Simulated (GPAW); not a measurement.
## MgCdTe2 (P-4m2): G0W0 on several meshes in GPAW

How does the mesh move the gap of MgCdTe2 (P-4m2)?

Method: LDA and many-body steps on it, plane waves, in GPAW 26.7.0.

## 1. The structure

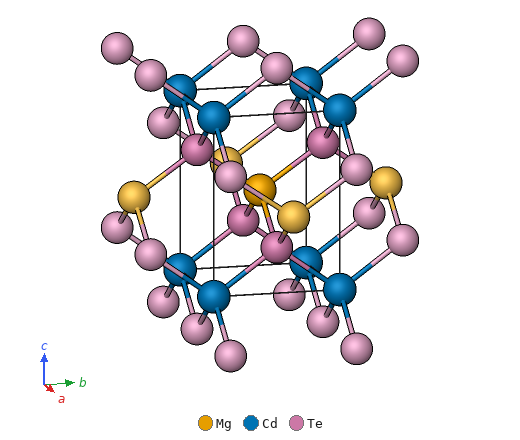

Start, viewed slightly off an axis; magnesium orange, cadmium blue, tellurium pink. Some periodic images of atoms are drawn too.

Coordinates:

```cif
data_structure
_symmetry_space_group_name_H-M 'P 1'
_symmetry_Int_Tables_number 1
_cell_length_a 4.6136
_cell_length_b 4.6136
_cell_length_c 6.4905
_cell_angle_alpha 90.000
_cell_angle_beta 90.000
_cell_angle_gamma 90.000
_cell_volume 138.15
loop_
_atom_site_label
_atom_site_type_symbol
_atom_site_fract_x
_atom_site_fract_y
_atom_site_fract_z
_atom_site_occupancy
Mg1 Mg 0.50000 0.50000 0.50000 1
Cd2 Cd 0.00000 0.00000 0.00000 1
Te3 Te 0.00000 0.50000 0.25545 1
Te4 Te 0.50000 0.00000 0.74455 1
```

The cell and positions are those that the Materials Project relaxed with its own functionals (PBE, PBE+U or r2SCAN), kept fixed. Spin-orbit coupling is left out unless a step names it.

## 2. Empty states on the mesh, 2×2×2 mesh, 474 bands

This step: GPAW 26.7.0; DFT, LDA, plane waves, PAW.

The sums over transitions need many empty states on a uniform mesh; this step solves for them.

run.py

```python
import json
import numpy as np
from gpaw.mpi import world
from gpaw import GPAW

calc = GPAW('gs.gpw').fixed_density(kpts={'size': (2, 2, 2), 'gamma': True},
    parallel={'domain': 1, 'band': 1},
    txt='nscf.txt')
calc.diagonalize_full_hamiltonian(nbands=474)
calc.write('full.gpw', mode='all')
res = {}
kpts = calc.get_ibz_k_points()
res['kpts'] = kpts
res['eigenvalues'] = [calc.get_eigenvalues(kpt=k) for k in range(len(kpts))]
res['n_electrons'] = calc.get_number_of_electrons()

if world.rank == 0:
    with open('result.json', 'w') as f:
        json.dump(res, f, default=lambda x: x.tolist())
```

Started as:

```console
$ mpirun -n 4 gpaw python run.py
```

Numbers of over 12 decimals in the logs are rounded to 6 here.

Output:

```text
Diagonalizing LCAO Hamiltonian
Converting LCAO to pw mode
convergence criteria:
- Maximum integral of absolute [eigenst]ate change: 4e-08 eV^2 / valence electron
maximum number of iterations: 100

SCF iterations
|iter     |     time |      energy | eigst |  dens |
|iter:   1|  |             | +0.41 |       |
|iter:   2|  |             | -1.16 |       |
|iter:   3|  |             | -2.51 |       |
|iter:   4|  |             | -3.87 |       |
|iter:   5|  |             | -4.98 |       |
|iter:   6|  |             | -6.17 |       |
|iter:   7|  |             | -7.15 |       |
|iter:   8|  |             | -7.82c|       |
SCF steps: 8
  __  _  _
 | _ |_)|_||  |
 |__||  | ||/\| - 26.7.0

Input parameters:
  mode=PW(ecut=450.000000),
  convergence={'density': 1e-06, 'bands': -3},
  gpts=array([24, 24, 32]),
  kpts=MonkhorstPack(size=(2, 2, 2), gamma=True),
  maxiter=100,
  nbands=25,
  occupations=Occupations(name='fermi-dirac', width=0.001, fixmagmom=False),
  parallel={'domain': 1, 'band': 1},
  xc=XC(name='LDA')
Matrix size: 2983x2983
# Writing to full.gpw (mode='all')
  [... matrices ...]

timing:  # [seconds]
  Total: 43.697  # ━━━━━━━━━━━━━━━━━━━━━━━━━━━━━━━━━━━━━━━━━━━━━━━━━━━━━━━━━━
```

Wall time 47 s (4 MPI ranks of Arm Neoverse V2, shared host); peak memory 3 GiB; 3.1 min of CPU time.

This step gave:

```
gap                                                           : 1.224 eV
k of the valence top                                          : 0, 0, 0
k of the conduction bottom                                    : 0, 0, 0
least direct gap                                              : 1.224 eV
k points computed                                             : 6
lowest point of the top converged band, above the valence top : 120.5573 eV
```

On this mesh the gap is 1.224 eV.

## 3. 2×2×2

G0W0 replaces the xc potential by the self-energy, built once from these orbitals. Only a window of levels is corrected, while the sums run over the empty bands that the input names.

This step: G0W0 on LDA, plane waves, PAW.

run.py

```python
import json
import numpy as np
from gpaw.mpi import world
from gpaw.response.g0w0 import G0W0

gw = G0W0('full.gpw',
    filename='gw',
    kpts=[0],
    bands=(15, 19),
    ecut=78,
    nbands=216,
    integrate_gamma='WS',
    ppa=True)
gw.calculate()
res = {mode: {k: v for k, v in r.items() if k != 'sigma_eskwn'}
       for mode, r in gw.all_results.items()}

if world.rank == 0:
    with open('result.json', 'w') as f:
        json.dump(res, f, default=lambda x: x.tolist())
```

Started as:

```console
$ mpirun -n 4 gpaw python run.py
```

Output:

```text
Using integrator: PointIntegrator
FrequencyGridDescriptor(from 0.000+0.000j to 0.000+27.211j eV, 2 points)
Nonperiodic BCs:  [False False False]
Using integrator: PointIntegrator
FrequencyGridDescriptor(from 0.000+0.000j to 0.000+27.211j eV, 2 points)
Nonperiodic BCs:  [False False False]
  ___  _ _ _
 |   || | | |
 | | || | | |
 |__ ||_____|
 |___|

BZ k-points: Symmetries present (total): 8

  [... matrices ...]
8 k-points: 2 x 2 x 2 Monkhorst-Pack grid + [1/4,1/4,1/4]
6 k-points in the irreducible part of the Brillouin zone
       k-points in crystal coordinates                weights
   0:     0.00000000    0.00000000    0.00000000          1/8
   1:     0.00000000    0.00000000    0.50000000          1/8
   2:     0.50000000    0.00000000    0.00000000          2/8
   3:     0.50000000    0.00000000    0.50000000          2/8
   4:     0.50000000    0.50000000    0.00000000          1/8
   5:     0.50000000    0.50000000    0.50000000          1/8

Distributing spins, k-points and bands (1 x 1 x 4) over 4 processes
Number of blocks: 1

Quasi particle states:
k-points (IBZ indices): [0]
Band range: (15, 19)
  [... matrices ...]
Computational parameters:
Plane wave cut-off: 78 eV
Number of bands: 216
Coulomb cutoff: None
Broadening: 0.1 eV

fxc modes: GW
Kernel: RPA
Using Godby-Needs plasmon-pole approximation:
  Fitting energy: i*E0, E0 = 1.000 Hartree
Summing all q:

Calculating screened Coulomb potential
No Coulomb truncation
FrequencyGridDescriptor(from 0.000+0.000j to 0.000+27.211j eV, 2 points)
Removing empty qpoint cache files...

Calculating chi0 body with:
    Ground state adapter containing:
    Number of spins: 1
    Number of kpoints: 8
    Number of irreducible kpoints: 6
    Number of completely occupied states: 17
    Number of partially occupied states: 17
    Occupied states memory: 4.78125 M / cpu

    Linear response parametrization:
    q_c: [0.0, 0.0, 0.0]
    Number of frequency points: 2
    Planewave cutoff: 78.0
    Number of bands: 216
    Number of planewaves: 229
    Broadening (eta): 1e-06
    comm.size: 4
    kncomm.size: 4
    blockcomm.size: 1

    Memory estimate of potentially large arrays:
        chi0_wGG: 1.600372 M / cpu
Integrating chi0 body.

Symmetries of q_c:
    Direct symmetries (Uq -> q): 8
    Indirect symmetries (TUq -> q): 8
In total 16 allowed symmetries.

  [... matrices ...]
6 groups of equivalent kpoints. 25.0% reduction.

Integral kind: response function
Integrating chi0 head and wings.

Symmetries of q_c:
    Direct symmetries (Uq -> q): 8
    Indirect symmetries (TUq -> q): 8
In total 16 allowed symmetries.

  [... matrices ...]
6 groups of equivalent kpoints. 25.0% reduction.

Integral kind: response function wings

Calculating chi0 body with:
    Ground state adapter containing:
    Number of spins: 1
    Number of kpoints: 8
    Number of irreducible kpoints: 6
    Number of completely occupied states: 17
    Number of partially occupied states: 17
    Occupied states memory: 4.78125 M / cpu

    Linear response parametrization:
[... the further q-points ...]

Results:
f:      Occupation numbers
eps:     KS-eigenvalues [eV]
vxc:     KS vxc [eV]
exx:     Exact exchange [eV]
sigma:   Self-energies [eV]
dsigma:  Self-energy derivatives
Z:       Renormalization factors
qp:      QP-energies [eV]

k-point 0 (0): (0.000, 0.000, 0.000)                GW
band       f     eps     vxc     exx   sigma  dsigma       Z      qp
                                                                   GW
  15   1.000   2.443 -14.979 -17.143   1.799  -0.279   0.782   2.157
  16   1.000   2.443 -14.979 -17.143   1.799  -0.279   0.782   2.157
  17   0.000   3.667 -12.695  -8.194  -3.540  -0.254   0.798   4.433
  18   0.000   5.133  -9.025  -4.950  -3.688  -0.247   0.802   5.444
```

The job ended after 20 s (4 MPI ranks; peak memory 1.6 GiB; 79 s of CPU time).

This step gave:

```yaml
g0w0_gap_on_the_points_computed: 2.276 eV
least_direct_g0w0_gap_on_the_computed_points: 2.276 eV
z_at_the_valence_top: 0.7817
z_at_the_conduction_bottom: 0.7977
starting_gap_on_the_mesh: 1.224 eV
k_of_the_valence_top: 0, 0, 0
k_of_the_conduction_bottom: 0, 0, 0
```

The gap on the mesh goes from 1.22 eV to 2.28 eV, a correction of +1.05 eV.

## 4. Empty states on the mesh, 2×2×1 mesh, 226 bands

This step: DFT, LDA, plane waves, PAW.

run.py

```python
import json
import numpy as np
from gpaw.mpi import world
from gpaw import GPAW

calc = GPAW('gs.gpw').fixed_density(kpts={'size': (2, 2, 1), 'gamma': True},
    parallel={'domain': 1, 'band': 1},
    txt='nscf.txt')
calc.diagonalize_full_hamiltonian(nbands=226)
calc.write('full.gpw', mode='all')
res = {}
kpts = calc.get_ibz_k_points()
res['kpts'] = kpts
res['eigenvalues'] = [calc.get_eigenvalues(kpt=k) for k in range(len(kpts))]
res['n_electrons'] = calc.get_number_of_electrons()

if world.rank == 0:
    with open('result.json', 'w') as f:
        json.dump(res, f, default=lambda x: x.tolist())
```

Started as:

```console
$ mpirun -n 3 gpaw python run.py
```

Output:

```text
Diagonalizing LCAO Hamiltonian
Converting LCAO to pw mode
convergence criteria:
- Maximum integral of absolute [eigenst]ate change: 4e-08 eV^2 / valence electron
maximum number of iterations: 100

SCF iterations
|iter     |     time |      energy | eigst |  dens |
|iter:   1|  |             | +0.48 |       |
|iter:   2|  |             | -1.02 |       |
|iter:   3|  |             | -2.40 |       |
|iter:   4|  |             | -3.79 |       |
|iter:   5|  |             | -4.87 |       |
|iter:   6|  |             | -6.09 |       |
|iter:   7|  |             | -7.05 |       |
|iter:   8|  |             | -7.72c|       |
SCF steps: 8
  __  _  _
 | _ |_)|_||  |
 |__||  | ||/\| - 26.7.0

Input parameters:
  mode=PW(ecut=450.000000),
  convergence={'density': 1e-06, 'bands': -3},
  gpts=array([24, 24, 32]),
  kpts=MonkhorstPack(size=(2, 2, 1), gamma=True),
  maxiter=100,
  nbands=25,
  occupations=Occupations(name='fermi-dirac', width=0.001, fixmagmom=False),
  parallel={'domain': 1, 'band': 1},
  xc=XC(name='LDA')
Matrix size: 2983x2983
# Writing to full.gpw (mode='all')
  [... matrices ...]

timing:  # [seconds]
  Total: 20.843  # ━━━━━━━━━━━━━━━━━━━━━━━━━━━━━━━━━━━━━━━━━━━━━━━━━━━━━━━━━━
```

It took 24 s on 3 MPI ranks; peak memory 2.2 GiB.

This step gave:

* gap: 1.224 eV
* k of the valence top: 0, 0, 0
* k of the conduction bottom: 0, 0, 0
* least direct gap: 1.224 eV
* k points computed: 3
* lowest point of the top converged band, above the valence top: 67.6822 eV

On this mesh the gap is 1.224 eV.

## 5. 2×2×1

This step: G0W0 on LDA, plane waves, PAW.

run.py

```python
import json
import numpy as np
from gpaw.mpi import world
from gpaw.response.g0w0 import G0W0

gw = G0W0('full.gpw',
    filename='gw',
    kpts=[0],
    bands=(15, 19),
    ecut=78,
    nbands=216,
    integrate_gamma='WS',
    ppa=True)
gw.calculate()
res = {mode: {k: v for k, v in r.items() if k != 'sigma_eskwn'}
       for mode, r in gw.all_results.items()}

if world.rank == 0:
    with open('result.json', 'w') as f:
        json.dump(res, f, default=lambda x: x.tolist())
```

Started as:

```console
$ mpirun -n 4 gpaw python run.py
```

Output:

```text
Using integrator: PointIntegrator
FrequencyGridDescriptor(from 0.000+0.000j to 0.000+27.211j eV, 2 points)
Nonperiodic BCs:  [False False False]
Using integrator: PointIntegrator
FrequencyGridDescriptor(from 0.000+0.000j to 0.000+27.211j eV, 2 points)
Nonperiodic BCs:  [False False False]
  ___  _ _ _
 |   || | | |
 | | || | | |
 |__ ||_____|
 |___|

BZ k-points: Symmetries present (total): 8

  [... matrices ...]
4 k-points: 2 x 2 x 1 Monkhorst-Pack grid + [1/4,1/4,0.000000]
3 k-points in the irreducible part of the Brillouin zone
       k-points in crystal coordinates                weights
   0:     0.00000000    0.00000000    0.00000000          1/4
   1:     0.50000000    0.00000000    0.00000000          2/4
   2:     0.50000000    0.50000000    0.00000000          1/4

Distributing spins, k-points and bands (1 x 1 x 4) over 4 processes
Number of blocks: 1

Quasi particle states:
k-points (IBZ indices): [0]
Band range: (15, 19)
  [... matrices ...]
Computational parameters:
Plane wave cut-off: 78 eV
Number of bands: 216
Coulomb cutoff: None
Broadening: 0.1 eV

fxc modes: GW
Kernel: RPA
Using Godby-Needs plasmon-pole approximation:
  Fitting energy: i*E0, E0 = 1.000 Hartree
Summing all q:

Calculating screened Coulomb potential
No Coulomb truncation
FrequencyGridDescriptor(from 0.000+0.000j to 0.000+27.211j eV, 2 points)
Removing empty qpoint cache files...

Calculating chi0 body with:
    Ground state adapter containing:
    Number of spins: 1
    Number of kpoints: 4
    Number of irreducible kpoints: 3
    Number of completely occupied states: 17
    Number of partially occupied states: 17
    Occupied states memory: 4.78125 M / cpu

    Linear response parametrization:
    q_c: [0.0, 0.0, 0.0]
    Number of frequency points: 2
    Planewave cutoff: 78.0
    Number of bands: 216
    Number of planewaves: 229
    Broadening (eta): 1e-06
    comm.size: 4
    kncomm.size: 4
    blockcomm.size: 1

    Memory estimate of potentially large arrays:
        chi0_wGG: 1.600372 M / cpu
Integrating chi0 body.

Symmetries of q_c:
    Direct symmetries (Uq -> q): 8
    Indirect symmetries (TUq -> q): 8
In total 16 allowed symmetries.

  [... matrices ...]
3 groups of equivalent kpoints. 25.0% reduction.

Integral kind: response function
Integrating chi0 head and wings.

Symmetries of q_c:
    Direct symmetries (Uq -> q): 8
    Indirect symmetries (TUq -> q): 8
In total 16 allowed symmetries.

  [... matrices ...]
3 groups of equivalent kpoints. 25.0% reduction.

Integral kind: response function wings

Calculating chi0 body with:
    Ground state adapter containing:
    Number of spins: 1
    Number of kpoints: 4
    Number of irreducible kpoints: 3
    Number of completely occupied states: 17
    Number of partially occupied states: 17
    Occupied states memory: 4.78125 M / cpu

    Linear response parametrization:
[... the further q-points ...]

Results:
f:      Occupation numbers
eps:     KS-eigenvalues [eV]
vxc:     KS vxc [eV]
exx:     Exact exchange [eV]
sigma:   Self-energies [eV]
dsigma:  Self-energy derivatives
Z:       Renormalization factors
qp:      QP-energies [eV]

k-point 0 (0): (0.000, 0.000, 0.000)                GW
band       f     eps     vxc     exx   sigma  dsigma       Z      qp
                                                                   GW
  15   1.000   2.443 -14.979 -17.216   1.977  -0.290   0.775   2.241
  16   1.000   2.443 -14.979 -17.216   1.977  -0.290   0.775   2.241
  17   0.000   3.667 -12.695  -7.974  -3.831  -0.265   0.790   4.370
  18   0.000   5.133  -9.025  -4.814  -3.901  -0.257   0.795   5.380
```

Wall time 9 s (4 MPI ranks); peak memory 1.4 GiB; 36 s of CPU time.

Numbers from this step:

- G0W0 gap on the points computed: 2.129 eV
- least direct G0W0 gap on the computed points: 2.129 eV
- Z at the valence top: 0.7752
- Z at the conduction bottom: 0.7903
- starting gap on the mesh: 1.224 eV
- k of the valence top: 0, 0, 0
- k of the conduction bottom: 0, 0, 0

Against G0W0 in GPAW (2×2×2 mesh, 216 bands, screening to 78 eV, Godby-Needs plasmon pole), the gap moves by −0.147 eV.

## 6. The runs together

Times are wall times on 4 MPI ranks of Arm Neoverse V2, shared host, good to a factor of about two.

```
  run   mesh  bands  screening cutoff (eV)  DFT gap (eV)  gap on the mesh (eV)  direct (eV)  time
2×2×2  2×2×2    216                     78         1.224                 2.276        2.276  20 s
2×2×1  2×2×1    216                     78         1.224                 2.129        2.129   9 s
```

## 7. Results

| Property | Result |
| --- | --- |
| 2×2×2 | 2.276 eV |
| 2×2×1 | 2.129 eV |
| known limits | not at the basis limit; no spin-orbit coupling; coarse k mesh |

2×2×1: −0.147 eV against 2×2×2. Bands and cutoff are finite, so the gap is not at the basis limit. The miss can reach some tenths of an eV and take either sign; the mesh is an error of its own. These stock PAW sets were not made for GW; the filled d or f shell of Te lies in the frozen core, which bears on start and correction. In the G0W0 runs levels were corrected at 1 k point alone, so a gap called «on the mesh» is the least over those, and an edge elsewhere would be missed. The 2×2×2 mesh is coarse for this cell, which bears on the long-range parts of exchange and screening. Mesh or cutoff lie under what a gap needs, so these runs test behaviour and cost; their gaps are not to be quoted. The many-body steps are scalar-relativistic: spin-orbit coupling is not in them.

[Paths, hosts, dates, memory and timing lines, banners, echoed tables and standing remarks are left out of the program output.]

[Logs are printed without paths, hosts, clocks, repeated set-up lines and the standing remarks that a program may print on its own settings, such as how far it seeks lower states.]

[Runs of the session that timed out or met a known fault of the program may be left out.]

[Hosts, paths, dates, database ids (printed as entryN), source tags and the programs' standing remarks are cut or masked in the printed files.]
